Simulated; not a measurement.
## Geometry relaxation, with input and output: Al2Ru (part 1 of 2)

- system: Al2Ru (Fddd, 6 atoms in the cell)
- method: DFT LDA, scalar-relativistic, plane waves, PAW, PAW set soft_1, no spin polarisation

The structure derives from a Materials Project entry.

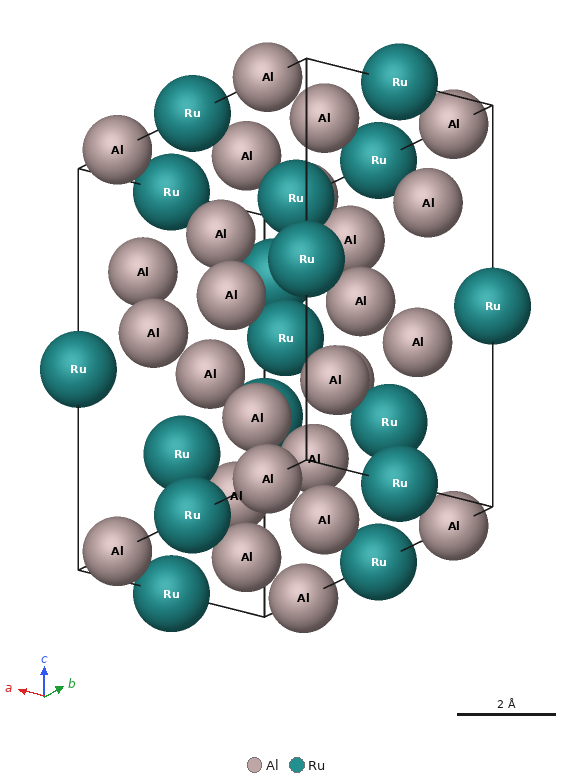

Figure 1. The input geometry (spheres-only view of the cell 4 times as large as that of the calculation, set on its symmetry axes, seen at an oblique angle).

### Results in brief

```csv
quantity,value
outcome,converged
space group (tolerance 0.01 Å),Fddd (70)
electrons treated,44
free energy,−13572.4120 eV
Fermi energy,14.342 eV
gap on the k-point mesh,0.08 eV
pressure,−0.02 GPa
final volume,80.32 Å³
largest force (length of the vector) at the end,0.002 eV/Å
final cell,"a = 5.882 Å, b = 4.937 Å, c = 4.594 Å, α = 76.13°, β = 54.57°, γ = 49.31°"
hardware,"4 threads of Arm Neoverse N1, 98 GiB of memory available, shared host"
wall time,60 s (CPU time 3.9 min)
peak memory,0.61 GiB
```

### Remarks

The program warns: the PAW datasets were made with another functional.

### Input file
```yaml
crystal:
  lattice:
    - [0.0, 3.9898374997, 4.3915250777]
    - [2.3524746913, 0.0, 4.3915250777]
    - [2.3524746913, 3.9898374997, 0.0]
  atoms:
    - { symbol: Al, position: [0.07906103, 0.42093897, 0.07906103] }
    - { symbol: Al, position: [0.42093897, 0.07906103, 0.42093897] }
    - { symbol: Al, position: [0.17093897, 0.82906103, 0.17093897] }
    - { symbol: Al, position: [0.82906103, 0.17093897, 0.82906103] }
    - { symbol: Ru, position: [0.75, 0.75, 0.75] }
    - { symbol: Ru, position: [0.5, 0.5, 0.5] }
basis:
  ecutwfc: 420
kpoints:
  mp_grid: { grid: [10, 10, 10] }
hamiltonian:
  xc: lda
  pseudopotentials: { kind: paw, paw: { folder: soft_1 } }
scf:
  occupations: { method: gaussian, width: 0.01 }
output:
  forces: true
  stress: true
  eigenvalues: true
  write_density: true
  write_potential: true
  elf: true
  volumetric_format: npy
relax:
  adjacent_minimum: "off"
  f_tol: 0.005
  max_steps: 80
  cell: { stress_tol: 0.05 }
```

Launch command:
```bash
dft run input.yaml --threads 4 --pin off --max-ram 8192MiB --backend cpu --events-out ev --progress --plain --runs-dir out
```

### The program's output
```
Warning: [file] the record states the generating functional pbe (its physics header spells it `PBE`), which answers neither for hamiltonian.xc's functional nor for the lda family's — results may be inconsistent (PPs are generated against a specific XC)
Warning: [file] the record states the generating functional pbe (its physics header spells it `PBE`), which answers neither for hamiltonian.xc's functional nor for the lda family's — results may be inconsistent (PPs are generated against a specific XC)
Engine: dft, aarch64-unknown-linux-gnu
Pseudopotentials: kind: paw
Pseudopotential: Al, paw, valence charge 3, recommended cutoff 420 eV (normal), [file]
Pseudopotential: Ru, paw, valence charge 16, recommended cutoff 420 eV (normal), [file]
Functional definition: SPW92
  exchange = slater_x
  correlation = pw_c
Crystal: 6 atoms, lattice volume = 82.438 Å³
Basis set: ecut = 420 eV, 1625 PW (Γ)
Bands: 28, of which v1, the nominal top of the filled ones, is band 22 counted from 1 (21 counted from 0)
Symmetry: 8 space group operations
Space group: Fddd (ITA 70), of the structure as read, at distance tolerance 4.4e-5 Å
k-points: 171 of 1000
Non-local potential: Al, projectors of the file, l = 0: 2, l = 1: 2, l = 2: 1
Non-local potential: Ru, projectors of the file, l = 0: 3, l = 1: 2, l = 2: 2, l = 3: 1
PAW form: soft (Blöchl's): semilocal exchange-correlation on the pseudo side does not see the compensation charge
PAW frozen core: Al, regenerated for the run's functional, and the local potential with it (the file was generated under x = pbe(κ = 0.804, μ = 0.2195149727645171), c = pbe(β = 0.06672455060314922))
PAW frozen core: Ru, regenerated for the run's functional, and the local potential with it (the file was generated under x = pbe(κ = 0.804, μ = 0.2195149727645171), c = pbe(β = 0.06672455060314922))
PAW one-centre angular grid: Al, 110 points (default); XC on 64 Gauss nodes
PAW one-centre angular grid: Ru, 590 points (default); XC on 64 Gauss nodes
Initial density: superposition of atomic densities (chi_scale 0.1, normalization cell, long waves kept (reshape's long-wave potential 0.00 eV rms))
Initial wavefunctions: pseudopotential atomic-orbital guess
Functional: x = slater, c = lda
SCF iter   1: F=—  HF=-13575.772504 eV  |F-HF|=—  |Δ(HF+E_count)|=         —  Δρ=1.23e-1  dr2=1.73e1  ethr=3.10e-3  ⟨swp⟩=6.9  Hψ=22342  notcnv=0
preconditioner: auto → none  [insulator: Δε(μ)=1.150 eV  Ē_g=6.627 eV  σ=0.010 eV  W_gap=1.00  n_scr=16 (ndim 8)  ℏωp=21.6 eV  f_vac=0.000  D(μ)=0.00/eV (n_scr^D=0)  ε∞_Penn≈11.7]
SCF iter   2: F=—  HF=-13572.513334 eV  |F-HF|=—  |Δ(HF+E_count)|=    3.26e0  Δρ=2.43e-2  dr2=3.97e-1  ethr=3.10e-3  ⟨swp⟩=2.9  Hψ=11122  notcnv=0  defer=248
SCF iter   3: F=—  HF=-13572.390045 eV  |F-HF|=—  |Δ(HF+E_count)|=   1.23e-1  Δρ=7.03e-3  dr2=1.97e-2  ethr=9.03e-4  ⟨swp⟩=2.0  Hψ=6791  notcnv=0  defer=248
SCF iter   4: F=—  HF=-13572.379510 eV  |F-HF|=—  |Δ(HF+E_count)|=   1.05e-2  Δρ=4.01e-4  dr2=1.34e-4  ethr=4.47e-5  ⟨swp⟩=3.0  Hψ=8797  notcnv=0  defer=249
SCF iter   5: F=—  HF=-13572.379478 eV  |F-HF|=—  |Δ(HF+E_count)|=   3.21e-5  Δρ=9.53e-5  dr2=1.12e-5  ethr=3.05e-7  ⟨swp⟩=2.2  Hψ=6638  notcnv=0  defer=249
SCF iter   6: F=—  HF=-13572.379476 eV  |F-HF|=—  |Δ(HF+E_count)|=   2.11e-6  Δρ=2.36e-5  dr2=5.28e-7  ethr=2.55e-8  ⟨swp⟩=2.5  Hψ=6872  notcnv=0  defer=249
SCF iter   7: F=-13572.379476 eV  HF=-13572.379476 eV  |F-HF|=4.42e-10  |Δ(HF+E_count)|=   8.92e-8  Δρ=1.86e-6  dr2=1.30e-9  ethr=2.27e-10  ⟨swp⟩=13.0  Hψ=30576  notcnv=0
SCF 1 converged in 7 iterations: F = -13572.379476 eV  dr2 = 1.30e-9
  greatest PAW one-centre occupation: 1.000 electrons in one spin orbital (limit 2), on the Ru atom at site 5 (counted from 0), in its partial waves of l = 0
relax step   1: F+E_penalty+E_count = -13572.37947612 eV  Δ(F+E_penalty+E_count) = +0.000e0 eV  max|allowed force component| = 5.270e-2 eV/Å  Δτ_max = 0.0000 Å  P = -4.743 GPa  Ω = 82.438 Å³  (7 SCF iters, dr2 threshold 1.00e-7 eV, accepted)
Crystal: 6 atoms, lattice volume = 79.883 Å³
Basis set: ecut = 420 eV, 1589 PW (Γ)
Initial density: handed on by an earlier stage of this run
Initial wavefunctions: those handed on with the density
iter 1 solved again at ethr=6.07e-5 eV; its pass at ethr=3.10e-3 eV (dr2=2.67e-2 eV) is discarded
SCF iter   1: F=—  HF=-13572.416665 eV  |F-HF|=—  |Δ(HF+E_count)|=         —  Δρ=4.31e-3  dr2=2.40e-2  ethr=6.07e-5  ⟨swp⟩=1.5  Hψ=24722  notcnv=0
preconditioner: auto → none  [insulator: Δε(μ)=0.134 eV  Ē_g=6.700 eV  σ=0.010 eV  W_gap=1.00  n_scr=16 (ndim 8)  ℏωp=22.0 eV  f_vac=0.000  D(μ)=0.00/eV (n_scr^D=0)  ε∞_Penn≈11.8]
SCF iter   2: F=—  HF=-13572.412259 eV  |F-HF|=—  |Δ(HF+E_count)|=   4.41e-3  Δρ=1.19e-3  dr2=1.22e-3  ethr=5.45e-5  ⟨swp⟩=2.5  Hψ=7103  notcnv=0
SCF iter   3: F=—  HF=-13572.411887 eV  |F-HF|=—  |Δ(HF+E_count)|=   3.73e-4  Δρ=2.51e-4  dr2=3.43e-5  ethr=2.77e-6  ⟨swp⟩=2.1  Hψ=6417  notcnv=0
SCF iter   4: F=—  HF=-13572.411872 eV  |F-HF|=—  |Δ(HF+E_count)|=   1.46e-5  Δρ=2.62e-5  dr2=2.34e-7  ethr=7.79e-8  ⟨swp⟩=2.5  Hψ=6834  notcnv=0
iter 5 did not close the SCF: its close was put off for the readings that it lacked (scf_convergence_deferred on its scf_iter line)
SCF iter   5: F=-13572.411872 eV  HF=-13572.411872 eV  |F-HF|=1.46e-9  |Δ(HF+E_count)|=   2.12e-8  Δρ=3.77e-6  dr2=3.81e-9  ethr=5.33e-10  ⟨swp⟩=2.2  Hψ=8355  notcnv=0
SCF iter   6: F=-13572.411872 eV  HF=-13572.411872 eV  |F-HF|=1.51e-10  |Δ(HF+E_count)|=  5.97e-10  Δρ=6.36e-7  dr2=2.61e-10  ethr=8.66e-12  ⟨swp⟩=4.0  Hψ=25151  notcnv=0
SCF 2 converged in 6 iterations: F = -13572.411872 eV  dr2 = 2.61e-10
relax step   2: F+E_penalty+E_count = -13572.41187192 eV  Δ(F+E_penalty+E_count) = -3.240e-2 eV  max|allowed force component| = 2.046e-3 eV/Å  Δτ_max = 0.0005 Å  P = +1.033 GPa  Ω = 79.883 Å³  energy of the carried Pulay correction = +1.482e-3 eV  (6 SCF iters, dr2 threshold 6.00e-7 eV, accepted)
Crystal: 6 atoms, lattice volume = 80.335 Å³
Basis set: ecut = 420 eV, 1597 PW (Γ)
iter 1 solved again at ethr=1.92e-6 eV; its pass at ethr=3.10e-3 eV (dr2=8.47e-4 eV) is discarded
SCF iter   1: F=—  HF=-13572.413262 eV  |F-HF|=—  |Δ(HF+E_count)|=         —  Δρ=8.27e-4  dr2=9.23e-4  ethr=1.92e-6  ⟨swp⟩=2.9  Hψ=24957  notcnv=0
preconditioner: auto → none  [insulator: Δε(μ)=0.067 eV  Ē_g=6.671 eV  σ=0.010 eV  W_gap=1.00  n_scr=16 (ndim 8)  ℏωp=21.9 eV  f_vac=0.000  D(μ)=0.00/eV (n_scr^D=0)  ε∞_Penn≈11.8]
SCF iter   2: F=—  HF=-13572.413098 eV  |F-HF|=—  |Δ(HF+E_count)|=   1.64e-4  Δρ=2.21e-4  dr2=4.06e-5  ethr=1.92e-6  ⟨swp⟩=2.3  Hψ=5978  notcnv=0
SCF iter   3: F=—  HF=-13572.413083 eV  |F-HF|=—  |Δ(HF+E_count)|=   1.48e-5  Δρ=5.61e-5  dr2=2.57e-6  ethr=9.23e-8  ⟨swp⟩=2.2  Hψ=7033  notcnv=0
iter 4 did not close the SCF: its close was put off for the readings that it lacked (scf_convergence_deferred on its scf_iter line)
SCF iter   4: F=-13572.413082 eV  HF=-13572.413082 eV  |F-HF|=3.54e-8  |Δ(HF+E_count)|=   8.51e-7  Δρ=8.93e-6  dr2=4.78e-8  ethr=5.85e-9  ⟨swp⟩=2.1  Hψ=6180  notcnv=0
iter 5 did not close the SCF: its close was put off for the readings that it lacked (scf_convergence_deferred on its scf_iter line)
SCF iter   5: F=-13572.413082 eV  HF=-13572.413082 eV  |F-HF|=2.75e-10  |Δ(HF+E_count)|=   8.91e-9  Δρ=1.31e-6  dr2=6.89e-10  ethr=1.09e-10  ⟨swp⟩=2.3  Hψ=7989  notcnv=0
SCF iter   6: F=-13572.413082 eV  HF=-13572.413082 eV  |F-HF|=2.91e-11  |Δ(HF+E_count)|=  7.82e-11  Δρ=3.13e-7  dr2=3.54e-11  ethr=1.57e-12  ⟨swp⟩=4.0  Hψ=23036  notcnv=0
SCF 3 converged in 6 iterations: F = -13572.413082 eV  dr2 = 3.54e-11
relax step   3: F+E_penalty+E_count = -13572.41308227 eV  Δ(F+E_penalty+E_count) = -1.210e-3 eV  max|allowed force component| = 5.963e-3 eV/Å  Δτ_max = 0.0004 Å  P = -0.045 GPa  Ω = 80.335 Å³  energy of the carried Pulay correction = +1.216e-3 eV  (6 SCF iters, dr2 threshold 6.00e-7 eV, accepted)
Crystal: 6 atoms, lattice volume = 80.321 Å³
iter 1 solved again at ethr=1.60e-9 eV; its pass at ethr=3.10e-3 eV (dr2=7.04e-7 eV) is discarded
SCF iter   1: F=—  HF=-13572.413102 eV  |F-HF|=—  |Δ(HF+E_count)|=         —  Δρ=3.01e-5  dr2=8.44e-7  ethr=1.60e-9  ⟨swp⟩=2.2  Hψ=23914  notcnv=0
preconditioner: auto → none  [insulator: Δε(μ)=0.079 eV  Ē_g=6.671 eV  σ=0.010 eV  W_gap=1.00  n_scr=16 (ndim 8)  ℏωp=21.9 eV  f_vac=0.000  D(μ)=0.00/eV (n_scr^D=0)  ε∞_Penn≈11.8]
SCF iter   2: F=—  HF=-13572.413101 eV  |F-HF|=—  |Δ(HF+E_count)|=   3.09e-7  Δρ=1.10e-5  dr2=7.06e-8  ethr=1.60e-9  ⟨swp⟩=2.0  Hψ=6813  notcnv=0
iter 3 did not close the SCF: its close was put off for the readings that it lacked (scf_convergence_deferred on its scf_iter line)
SCF iter   3: F=-13572.413101 eV  HF=-13572.413101 eV  |F-HF|=1.04e-9  |Δ(HF+E_count)|=   2.63e-8  Δρ=2.26e-6  dr2=2.39e-9  ethr=1.60e-10  ⟨swp⟩=2.1  Hψ=7172  notcnv=0
iter 4 did not close the SCF: its close was put off for the readings that it lacked (scf_convergence_deferred on its scf_iter line)
SCF iter   4: F=-13572.413101 eV  HF=-13572.413101 eV  |F-HF|=2.00e-11  |Δ(HF+E_count)|=  7.29e-10  Δρ=3.36e-7  dr2=4.71e-11  ethr=5.43e-12  ⟨swp⟩=2.3  Hψ=7152  notcnv=0
iter 5 did not close the SCF: its close was put off for the readings that it lacked (scf_convergence_deferred on its scf_iter line)
SCF iter   5: F=-13572.413101 eV  HF=-13572.413101 eV  |F-HF|=0.00e0  |Δ(HF+E_count)|=  5.46e-12  Δρ=7.64e-8  dr2=3.46e-12  ethr=1.00e-12  ⟨swp⟩=1.0  Hψ=4788  notcnv=0
SCF iter   6: F=-13572.413101 eV  HF=-13572.413101 eV  |F-HF|=1.82e-12  |Δ(HF+E_count)|=    0.00e0  Δρ=8.27e-9  dr2=2.36e-14  ethr=1.00e-12  ⟨swp⟩=3.0  Hψ=17789  notcnv=0
SCF 4 converged in 6 iterations: F = -13572.413101 eV  dr2 = 2.36e-14
relax step   4: F+E_penalty+E_count = -13572.41310123 eV  Δ(F+E_penalty+E_count) = -1.896e-5 eV  max|allowed force component| = 2.075e-3 eV/Å  Δτ_max = 0.0003 Å  P = -0.005 GPa  Ω = 80.321 Å³  energy of the carried Pulay correction = +1.224e-3 eV  (6 SCF iters, accepted)
Initial wavefunctions: pseudopotential atomic-orbital guess (no wavefunctions were taken with the density)
iter 1 solved again at ethr=1.67e-7 eV; its pass at ethr=3.10e-3 eV (dr2=7.34e-5 eV) is discarded
SCF iter   1: F=—  HF=-13572.412001 eV  |F-HF|=—  |Δ(HF+E_count)|=         —  Δρ=4.10e-5  dr2=1.29e-7  ethr=1.67e-7  ⟨swp⟩=3.0  Hψ=35370  notcnv=0
SCF iter   2: F=—  HF=-13572.412001 eV  |F-HF|=—  |Δ(HF+E_count)|=   2.91e-7  Δρ=2.01e-5  dr2=3.06e-8  ethr=2.94e-10  ⟨swp⟩=2.0  Hψ=6137  notcnv=0
iter 3 did not close the SCF: its close was put off for the readings that it lacked (scf_convergence_deferred on its scf_iter line)
SCF iter   3: F=-13572.412001 eV  HF=-13572.412001 eV  |F-HF|=2.36e-11  |Δ(HF+E_count)|=   5.12e-8  Δρ=3.16e-7  dr2=4.71e-11  ethr=6.95e-11  ⟨swp⟩=2.0  Hψ=5130  notcnv=0
iter 4 did not close the SCF: its close was put off for the readings that it lacked (scf_convergence_deferred on its scf_iter line)
SCF iter   4: F=-13572.412001 eV  HF=-13572.412001 eV  |F-HF|=1.82e-12  |Δ(HF+E_count)|=  1.64e-11  Δρ=9.58e-8  dr2=5.36e-12  ethr=1.00e-12  ⟨swp⟩=1.1  Hψ=4868  notcnv=0
iter 5 did not close the SCF: its close was put off for the readings that it lacked (scf_convergence_deferred on its scf_iter line)
SCF iter   5: F=-13572.412001 eV  HF=-13572.412001 eV  |F-HF|=0.00e0  |Δ(HF+E_count)|=    0.00e0  Δρ=1.76e-8  dr2=1.98e-13  ethr=1.00e-12  ⟨swp⟩=1.0  Hψ=4788  notcnv=0
iter 6 did not close the SCF: its close was put off for the readings that it lacked (scf_convergence_deferred on its scf_iter line)
SCF iter   6: F=-13572.412001 eV  HF=-13572.412001 eV  |F-HF|=0.00e0  |Δ(HF+E_count)|=    0.00e0  Δρ=4.40e-9  dr2=1.25e-14  ethr=1.00e-12  ⟨swp⟩=1.0  Hψ=4788  notcnv=0
SCF iter   7: F=-13572.412001 eV  HF=-13572.412001 eV  |F-HF|=3.64e-12  |Δ(HF+E_count)|=    0.00e0  Δρ=6.38e-10  dr2=2.50e-16  ethr=1.00e-12  ⟨swp⟩=2.6  Hψ=14185  notcnv=0
SCF 5 converged in 7 iterations: F = -13572.412001 eV  dr2 = 2.50e-16
relax step   5: F+E_penalty+E_count = -13572.41200118 eV  Δ(F+E_penalty+E_count) = +1.100e-3 eV  max|allowed force component| = 2.027e-3 eV/Å  Δτ_max = 0.0000 Å  P = -0.023 GPa  Ω = 80.321 Å³  stress off target by 4.46e-2 GPa  SCF on the basis re-selected at this cell (its energy is not comparable with the rows above)  (7 SCF iters)
```

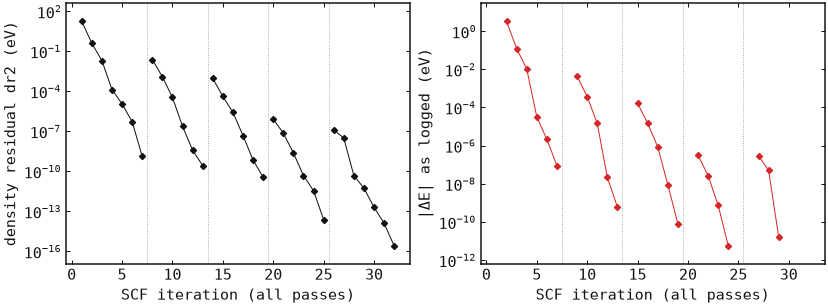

Figure 2. Convergence of the self-consistent field: density residual dr2 and size of the energy change against the SCF iteration. The dotted lines part the SCF passes of the relaxation: geometry steps, rejected trials and re-solves on a re-selected basis. The 5 passes take 6 to 7 iterations each, 32 in all.

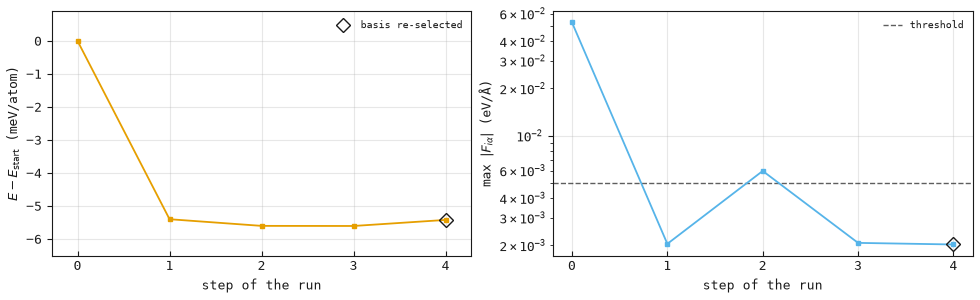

Figure 3. Progress of the relaxation, step by step (the first geometry is step 0 here and step 1 in the log).
